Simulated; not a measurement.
# AlCl2H (AlHCl₂): a few steps of dynamics

What does AlCl2H (AlHCl₂) do in its first 8 fs with a Langevin thermostat, with the temperature set to 500 K?

The runs use an electronic-structure code, Gaussian basis; BLYP/def2-SVP with D3(BJ) dispersion.

### Step 1. The geometry

The geometry comes from an earlier relaxation with PBE0-D4 in a triple-zeta def2 set; it is a stationary point.

4 atoms, charge 0, spin multiplicity 1.

Atoms are counted from 1 here; the program's logs count them from 0.

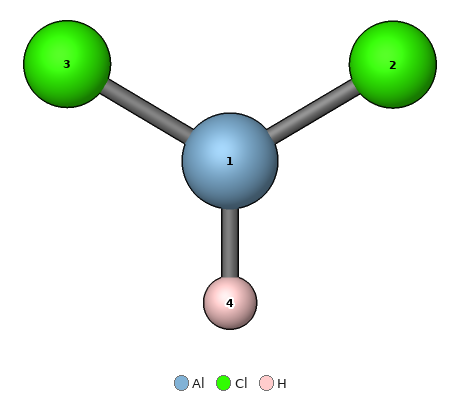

The structure; aluminium light blue, chlorine green, hydrogen pink; atoms are numbered from 1 in the order of the file.

### Step 2. Dynamics

in.yaml reads:

```yaml
crystal:
  periodic: [false, false, false]
  atoms:
    - {symbol: Al, position_ang: [-0.072724, -0.121793, 0.000205]}
    - {symbol: Cl, position_ang: [2.010347, -0.125372, 0.014065]}
    - {symbol: Cl, position_ang: [-1.063354, 1.710668, -0.016105]}
    - {symbol: H, position_ang: [-0.874259, -1.463503, 0.001844]}
basis:
  gaussian: {orbitals: def2-SVP}
hamiltonian: {xc: {name: BLYP}, dispersion: d3bj}
md: {timestep: 0.5 fs, n_steps: 15, ensemble: nvt_langevin, temperature: 500, initial_velocities: maxwell_boltzmann, friction: 0.01, seed: 354}
scf: {omitted_lower_state_checks: [starts]}
```

On the command line:

```
> dft run in.yaml --threads 4 --pin off --events-out ev --progress --plain --max-ram 3916MiB
```

Output:

```text
Functional definition: BLYP
  name "BLYP"
  cite "Becke, Phys. Rev. A 38, 3098 (1988) doi:10.1103/PhysRevA.38.3098"
  cite "Lee, Yang & Parr, Phys. Rev. B 37, 785 (1988) doi:10.1103/PhysRevB.37.785"
  parameter beta = 0.0042
  parameter a = 0.04918
  parameter b = 0.132
  parameter c = 0.2533
  parameter d = 0.349
  exchange = b88_x(beta = beta)
  correlation = lyp_c(a = a, b = b, c = c, d = d)
these checks for a lower state are left out or cut short: starts
641 factors; their error is unknown
mean field evaluation 1: about -31650.6934 eV, gradient 2.0e1 eV
mean field evaluation 2: about -31650.4978 eV, gradient 2.2e1 eV
mean field evaluation 4: about -31651.8470 eV, gradient 5.0e-1 eV
mean field evaluation 8: about -31651.8063 eV, gradient 4.1e-3 eV
mean field -31651.80632531 eV, -1163.1824280902 hartree, gradient 1.6e-5 eV, S^2 0.000000; 0 other end points of the search recorded, 0 dependent functions left out
the calculation of the forces begins
reference -31651.80661595 eV, -1163.1824387710 hartree; 24, 24 occupied and 35, 35 virtual orbitals, 641 factors
md step     0: t =     0.00 fs  T =   375.0 K  F+E_penalty+E_count = -31652.00588356 eV  E_kin = 0.193890 eV  (21 SCF iters)
these checks for a lower state are left out or cut short: starts, cluster_reference, orbital_swaps, neighbouring_geometries, increment
641 factors; their error is unknown
mean field evaluation 16: about -31651.8062 eV, gradient 5.0e-2 eV
mean field -31651.80621797 eV, -1163.1824241457 hartree, gradient 1.4e-5 eV, S^2 0.000000; 0 other end points of the search recorded, 0 dependent functions left out
the calculation of the forces begins
reference -31651.80650846 eV, -1163.1824348209 hartree; 24, 24 occupied and 35, 35 virtual orbitals, 641 factors
md step     1: t =     0.50 fs  T =   385.7 K  F+E_penalty+E_count = -31652.00587609 eV  E_kin = 0.199427 eV  (27 SCF iters)
these checks for a lower state are left out or cut short: starts, cluster_reference, orbital_swaps, neighbouring_geometries, increment
641 factors; their error is unknown
mean field -31651.80453661 eV, -1163.1823623567 hartree, gradient 1.4e-5 eV, S^2 0.000000; 0 other end points of the search recorded, 0 dependent functions left out
the calculation of the forces begins
reference -31651.80482696 eV, -1163.1823730269 hartree; 24, 24 occupied and 35, 35 virtual orbitals, 641 factors
md step     2: t =     1.00 fs  T =   457.4 K  F+E_penalty+E_count = -31652.00428397 eV  E_kin = 0.236500 eV  (28 SCF iters)
these checks for a lower state are left out or cut short: starts, cluster_reference, orbital_swaps, neighbouring_geometries, increment
641 factors; their error is unknown
mean field evaluation 32: about -31651.8012 eV, gradient 3.0e-4 eV
mean field -31651.80116776 eV, -1163.1822385536 hartree, gradient 1.4e-5 eV, S^2 0.000000; 0 other end points of the search recorded, 0 dependent functions left out
the calculation of the forces begins
reference -31651.80145800 eV, -1163.1822492199 hartree; 24, 24 occupied and 35, 35 virtual orbitals, 641 factors
md step     3: t =     1.50 fs  T =   474.7 K  F+E_penalty+E_count = -31652.00100530 eV  E_kin = 0.245430 eV  (27 SCF iters)
these checks for a lower state are left out or cut short: starts, cluster_reference, orbital_swaps, neighbouring_geometries, increment
641 factors; their error is unknown
mean field -31651.79603099 eV, -1163.1820497811 hartree, gradient 1.4e-5 eV, S^2 0.000000; 0 other end points of the search recorded, 0 dependent functions left out
the calculation of the forces begins
reference -31651.79632115 eV, -1163.1820604440 hartree; 24, 24 occupied and 35, 35 virtual orbitals, 641 factors
md step     4: t =     2.00 fs  T =   542.7 K  F+E_penalty+E_count = -31651.99597102 eV  E_kin = 0.280613 eV  (28 SCF iters)
these checks for a lower state are left out or cut short: starts, cluster_reference, orbital_swaps, neighbouring_geometries, increment
641 factors; their error is unknown
mean field -31651.79021914 eV, -1163.1818361995 hartree, gradient 1.5e-5 eV, S^2 0.000000; 0 other end points of the search recorded, 0 dependent functions left out
the calculation of the forces begins
reference -31651.79050924 eV, -1163.1818468606 hartree; 24, 24 occupied and 35, 35 virtual orbitals, 641 factors
md step     5: t =     2.50 fs  T =   520.7 K  F+E_penalty+E_count = -31651.99025154 eV  E_kin = 0.269215 eV  (28 SCF iters)
these checks for a lower state are left out or cut short: starts, cluster_reference, orbital_swaps, neighbouring_geometries, increment
641 factors; their error is unknown
mean field -31651.78471868 eV, -1163.1816340614 hartree, gradient 1.5e-5 eV, S^2 0.000000; 0 other end points of the search recorded, 0 dependent functions left out
the calculation of the forces begins
reference -31651.78500878 eV, -1163.1816447223 hartree; 24, 24 occupied and 35, 35 virtual orbitals, 641 factors
md step     6: t =     3.00 fs  T =   534.2 K  F+E_penalty+E_count = -31651.98481331 eV  E_kin = 0.276210 eV  (27 SCF iters)
these checks for a lower state are left out or cut short: starts, cluster_reference, orbital_swaps, neighbouring_geometries, increment
641 factors; their error is unknown
mean field -31651.77965777 eV, -1163.1814480764 hartree, gradient 1.5e-5 eV, S^2 0.000000; 0 other end points of the search recorded, 0 dependent functions left out
the calculation of the forces begins
reference -31651.77994790 eV, -1163.1814587383 hartree; 24, 24 occupied and 35, 35 virtual orbitals, 641 factors
md step     7: t =     3.50 fs  T =   468.3 K  F+E_penalty+E_count = -31651.97978716 eV  E_kin = 0.242110 eV  (28 SCF iters)
these checks for a lower state are left out or cut short: starts, cluster_reference, orbital_swaps, neighbouring_geometries, increment
641 factors; their error is unknown
mean field evaluation 64: about -31651.8161 eV, gradient 3.0e-4 eV
mean field -31651.77623928 eV, -1163.1813224490 hartree, gradient 1.5e-5 eV, S^2 0.000000; 0 other end points of the search recorded, 0 dependent functions left out
the calculation of the forces begins
reference -31651.77652947 eV, -1163.1813331134 hartree; 24, 24 occupied and 35, 35 virtual orbitals, 641 factors
md step     8: t =     4.00 fs  T =   474.3 K  F+E_penalty+E_count = -31651.97636313 eV  E_kin = 0.245209 eV  (25 SCF iters)
these checks for a lower state are left out or cut short: starts, cluster_reference, orbital_swaps, neighbouring_geometries, increment
641 factors; their error is unknown
mean field -31651.77610734 eV, -1163.1813176002 hartree, gradient 1.5e-5 eV, S^2 0.000000; 0 other end points of the search recorded, 0 dependent functions left out
the calculation of the forces begins
reference -31651.77639765 eV, -1163.1813282692 hartree; 24, 24 occupied and 35, 35 virtual orbitals, 641 factors
md step     9: t =     4.50 fs  T =   470.7 K  F+E_penalty+E_count = -31651.97616554 eV  E_kin = 0.243359 eV  (27 SCF iters)
these checks for a lower state are left out or cut short: starts, cluster_reference, orbital_swaps, neighbouring_geometries, increment
641 factors; their error is unknown
mean field -31651.77876642 eV, -1163.1814153196 hartree, gradient 1.5e-5 eV, S^2 0.000000; 0 other end points of the search recorded, 0 dependent functions left out
the calculation of the forces begins
reference -31651.77905690 eV, -1163.1814259948 hartree; 24, 24 occupied and 35, 35 virtual orbitals, 641 factors
md step    10: t =     5.00 fs  T =   485.1 K  F+E_penalty+E_count = -31651.97870628 eV  E_kin = 0.250809 eV  (28 SCF iters)
these checks for a lower state are left out or cut short: starts, cluster_reference, orbital_swaps, neighbouring_geometries, increment
641 factors; their error is unknown
mean field -31651.78225053 eV, -1163.1815433583 hartree, gradient 1.4e-5 eV, S^2 0.000000; 0 other end points of the search recorded, 0 dependent functions left out
the calculation of the forces begins
reference -31651.78254122 eV, -1163.1815540411 hartree; 24, 24 occupied and 35, 35 virtual orbitals, 641 factors
md step    11: t =     5.50 fs  T =   469.8 K  F+E_penalty+E_count = -31651.98203353 eV  E_kin = 0.242930 eV  (28 SCF iters)
these checks for a lower state are left out or cut short: starts, cluster_reference, orbital_swaps, neighbouring_geometries, increment
641 factors; their error is unknown
mean field evaluation 96: about -31651.7853 eV, gradient 1.4e-5 eV
mean field -31651.78525047 eV, -1163.1816536043 hartree, gradient 1.4e-5 eV, S^2 0.000000; 0 other end points of the search recorded, 0 dependent functions left out
the calculation of the forces begins
reference -31651.78554141 eV, -1163.1816642959 hartree; 24, 24 occupied and 35, 35 virtual orbitals, 641 factors
md step    12: t =     6.00 fs  T =   483.6 K  F+E_penalty+E_count = -31651.98483127 eV  E_kin = 0.250035 eV  (27 SCF iters)
these checks for a lower state are left out or cut short: starts, cluster_reference, orbital_swaps, neighbouring_geometries, increment
641 factors; their error is unknown
mean field -31651.78640995 eV, -1163.1816962142 hartree, gradient 1.4e-5 eV, S^2 0.000000; 0 other end points of the search recorded, 0 dependent functions left out
the calculation of the forces begins
reference -31651.78670116 eV, -1163.1817069160 hartree; 24, 24 occupied and 35, 35 virtual orbitals, 641 factors
md step    13: t =     6.50 fs  T =   531.5 K  F+E_penalty+E_count = -31651.98574423 eV  E_kin = 0.274803 eV  (27 SCF iters)
these checks for a lower state are left out or cut short: starts, cluster_reference, orbital_swaps, neighbouring_geometries, increment
641 factors; their error is unknown
mean field -31651.78418933 eV, -1163.1816146080 hartree, gradient 1.3e-5 eV, S^2 0.000000; 0 other end points of the search recorded, 0 dependent functions left out
the calculation of the forces begins
reference -31651.78448084 eV, -1163.1816253207 hartree; 24, 24 occupied and 35, 35 virtual orbitals, 641 factors
md step    14: t =     7.00 fs  T =   617.1 K  F+E_penalty+E_count = -31651.98324980 eV  E_kin = 0.319084 eV  (27 SCF iters)
these checks for a lower state are left out or cut short: starts, cluster_reference, orbital_swaps, neighbouring_geometries, increment
641 factors; their error is unknown
mean field -31651.77764858 eV, -1163.1813742399 hartree, gradient 1.3e-5 eV, S^2 0.000000; 0 other end points of the search recorded, 0 dependent functions left out
the calculation of the forces begins
reference -31651.77794037 eV, -1163.1813849629 hartree; 24, 24 occupied and 35, 35 virtual orbitals, 641 factors
these checks for a lower state are left out or cut short: starts
641 factors; their error is unknown
mean field -31651.77764858 eV, -1163.1813742399 hartree, gradient 1.2e-5 eV, S^2 0.000000; 0 other end points of the search recorded, 0 dependent functions left out
the calculation of the forces begins
reference -31651.77794037 eV, -1163.1813849629 hartree; 24, 24 occupied and 35, 35 virtual orbitals, 641 factors
md step    15: t =     7.50 fs  T =   582.2 K  F+E_penalty+E_count = -31651.97644410 eV  E_kin = 0.301036 eV  (12 SCF iters)
Total energy: -31651.97673588 eV, -1163.1886905633 hartree
Atom 0 at    -0.111393    -0.161931     0.006395 Å, force     0.613062    -0.158314    -0.003380 eV/Å
Atom 1 at     2.016099    -0.104883     0.030554 Å, force    -0.139457     0.001981     0.002983 eV/Å
Atom 2 at    -1.032458     1.730729    -0.054484 Å, force    -0.225815    -0.059304     0.002524 eV/Å
Atom 3 at    -0.736612    -1.612219     0.026677 Å, force    -0.247789     0.215636    -0.002127 eV/Å
Dipole moment:    -0.206476    -0.155504     0.004373 e Å
Checks for a lower state left out: starts
```

Wall time 6.5 s (4 threads of Arm Neoverse V1, shared host).

### Step 3. Frames and traces

Step by step, with energies from the first frame:

| time (fs) | T (K) | potential (meV) | Al1–H4 (Å) |
| --- | --- | --- | --- |
| 0.0 | 375 | 0.0 | 1.563 |
| 0.5 | 386 | 0.0 | 1.553 |
| 1.0 | 457 | 1.6 | 1.544 |
| 1.5 | 475 | 4.9 | 1.535 |
| 2.0 | 543 | 9.9 | 1.526 |
| 2.5 | 521 | 15.6 | 1.519 |
| 3.0 | 534 | 21.1 | 1.514 |
| 3.5 | 468 | 26.1 | 1.510 |
| 4.0 | 474 | 29.5 | 1.509 |
| 4.5 | 471 | 29.7 | 1.511 |
| 5.0 | 485 | 27.2 | 1.517 |
| 5.5 | 470 | 23.8 | 1.525 |
| 6.0 | 484 | 21.1 | 1.536 |
| 6.5 | 531 | 20.1 | 1.549 |
| 7.0 | 617 | 22.6 | 1.564 |
| 7.5 | 582 | 29.4 | 1.579 |

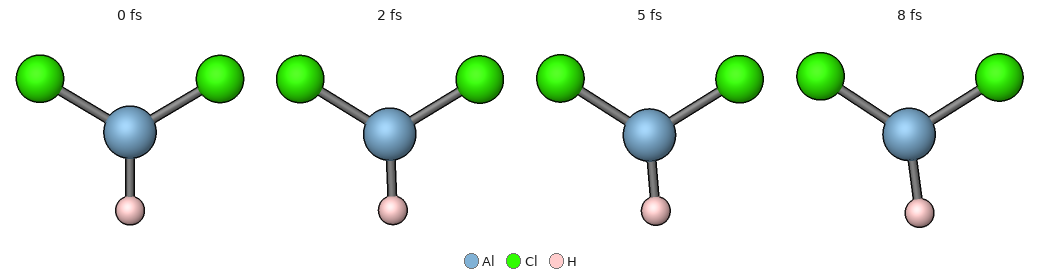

Four frames; sticks are those of the first frame.

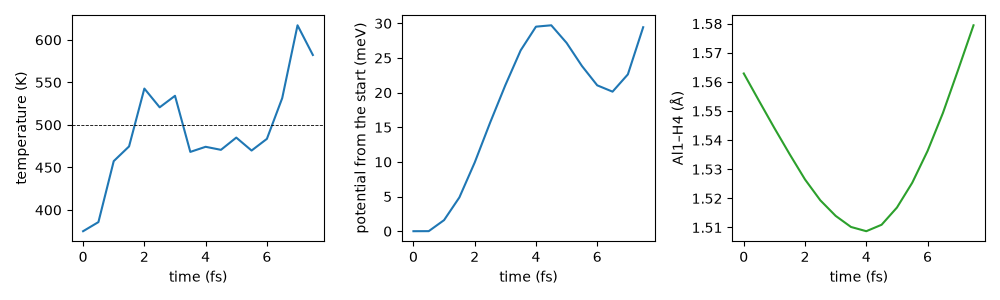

Temperature (the set value dashed), potential energy and the bond that swings most.

Positions (Å) and forces (eV/Å) at 7.5 fs:

```xyz
4

Al   -0.111   -0.162    0.006    0.613   -0.158   -0.003
Cl    2.016   -0.105    0.031   -0.139    0.002    0.003
Cl   -1.032    1.731   -0.054   -0.226   -0.059    0.003
H    -0.737   -1.612    0.027   -0.248    0.216   -0.002
```

### Step 4. Outcome

| quantity | value |
| --- | --- |
| length | 15 steps of 0.5 fs |
| temperature, first and last frame | 375, 582 K |
| temperature, second half | mean 514 K, from 470 to 617 K |
| swing of the potential | 30 meV |
| range of Al1–H4 | 1.509 to 1.579 Å |

**Reading.** The temperature starts at 375 K and ranges from 375 to 617 K; in so small a system it swings widely. The first value differs from the one set because the log counts other degrees of freedom than the draw of velocities did. Al1–H4 swings most, by 0.07 Å; no bond breaks. A run of 8 fs gives no averages.
